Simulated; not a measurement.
# Formation energy of V_S in ZnS

An S vacancy (V_S) in ZnS (F4̄3m), in a supercell of 54 atoms, by r²SCAN. Zero on the horizontal axis is the valence edge.

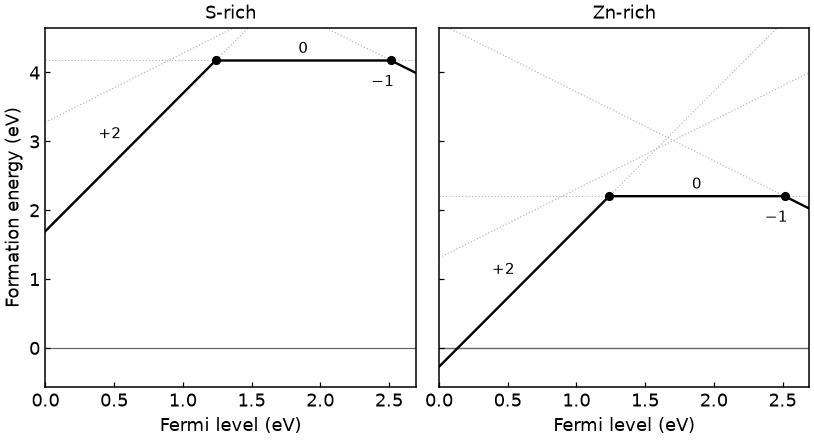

From the valence edge to the conduction edge the lowest charge state goes +2 → 0 → −1. The transition levels are ε(+2/0) = 1.24 eV and ε(0/−1) = 2.52 eV, counted from the valence edge. +1 is never the lowest state: the defect goes from +2 straight to 0, which is called negative-U behaviour. ε(0/−1) lies so close to a band edge that a cell of 54 atoms can't tell it from a shallow level. Going from S-rich to Zn-rich conditions lowers all formation energies by 1.97 eV and leaves the transition levels where they are. Dotted lines continue the other charge states. Under Zn-rich conditions the energy falls below zero for some positions of the Fermi level, where the crystal would take up the defect by itself. Compounds other than the host aren't considered in these limits. Charge states from +2 to −1 were run. The corrections for finite cell size reach 0.38 eV. The gap is 2.70 eV in r²SCAN, as a rule still less than the measured one.

Unless a measurement is named, the values are calculated.

Measured cost of this study's runs, whether or not they are used above, on shared hosts:

| run | level | formula | atoms | charge | k-mesh | cutoff | hardware | runs | wall time |
| --- | --- | --- | --- | --- | --- | --- | --- | --- | --- |
| cell relaxation | r2SCAN | ZnS | 2 | 0 | 9×9×9 | 500 eV | 1 × NVIDIA GB200 (shared by up to 2 runs) with 32 threads of Arm Neoverse V2 | 1 | 2.1 s |
| SCF | r2SCAN | ZnS | 2 | 0 | 9×9×9 | 500 eV | 1 × NVIDIA GB200 (shared by up to 2 runs) with 32 threads of Arm Neoverse V2 | 1 | 0.97 s |
| SCF | r2SCAN | ZnS | 54 | 0 | 1×1×1 | 500 eV | 1 × NVIDIA GB200 (shared by up to 2 runs) with 32 threads of Arm Neoverse V2 | 2 | 1.8 to 2.3 s each |
| relaxation of atoms | r2SCAN, spin-polarised | Zn27S26 | 53 | -1 | 1×1×1 | 500 eV | 1 × NVIDIA GB200 (shared by up to 2 runs) with 32 threads of Arm Neoverse V2 | 1 | 25 s |
| relaxation of atoms | r2SCAN | Zn27S26 | 53 | 0 | 1×1×1 | 500 eV | 1 × NVIDIA GB200 (shared by up to 2 runs) with 32 threads of Arm Neoverse V2 | 1 | 10 s |
| relaxation of atoms | r2SCAN, spin-polarised | Zn27S26 | 53 | +1 | 1×1×1 | 500 eV | 1 × NVIDIA GB200 (shared by up to 2 runs) with 32 threads of Arm Neoverse V2 | 1 | 8.8 s |
| relaxation of atoms | r2SCAN | Zn27S26 | 53 | +2 | 1×1×1 | 500 eV | 1 × NVIDIA GB200 (shared by up to 2 runs) with 32 threads of Arm Neoverse V2 | 1 | 7.9 s |
| relaxation of atoms | r2SCAN | ZnS | 2 | 0 | 3×3×3 | 500 eV | 1 × NVIDIA GB200 (shared by up to 2 runs) with 32 threads of Arm Neoverse V2 | 1 | 2.1 s |
| SCF and fields at the nuclei, from a saved state | r2SCAN, spin-polarised | Zn27S26 | 53 | -1 | 2×2×2 | 500 eV | 1 × NVIDIA GB200 (shared by up to 2 runs) with 32 threads of Arm Neoverse V2 | 1 | 8.8 s |
| SCF, from a saved state | r2SCAN | Zn27S26 | 53 | 0 | 2×2×2 | 500 eV | 1 × NVIDIA GB200 (shared by up to 2 runs) with 32 threads of Arm Neoverse V2 | 1 | 3.1 s |
| SCF and fields at the nuclei, from a saved state | r2SCAN, spin-polarised | Zn27S26 | 53 | +1 | 2×2×2 | 500 eV | 1 × NVIDIA GB200 (shared by up to 2 runs) with 32 threads of Arm Neoverse V2 | 1 | 9.4 s |
| SCF, from a saved state | r2SCAN | Zn27S26 | 53 | +2 | 2×2×2 | 500 eV | 1 × NVIDIA GB200 (shared by up to 2 runs) with 32 threads of Arm Neoverse V2 | 1 | 4.1 s |
| SCF and bands | r2SCAN | ZnS | 2 | 0 | 6×6×6 | 500 eV | 1 × NVIDIA GB200 (shared by up to 2 runs) with 32 threads of Arm Neoverse V2 | 1 | 2.4 s |
| place-levels (post-processing) | r2SCAN | Zn27S26 | 53 | 0 | – | – | 32 threads of Arm Neoverse V2 | 1 | 0.2 s |

Each time is that of one step. Some steps read the files of earlier runs, which need not all be listed here.
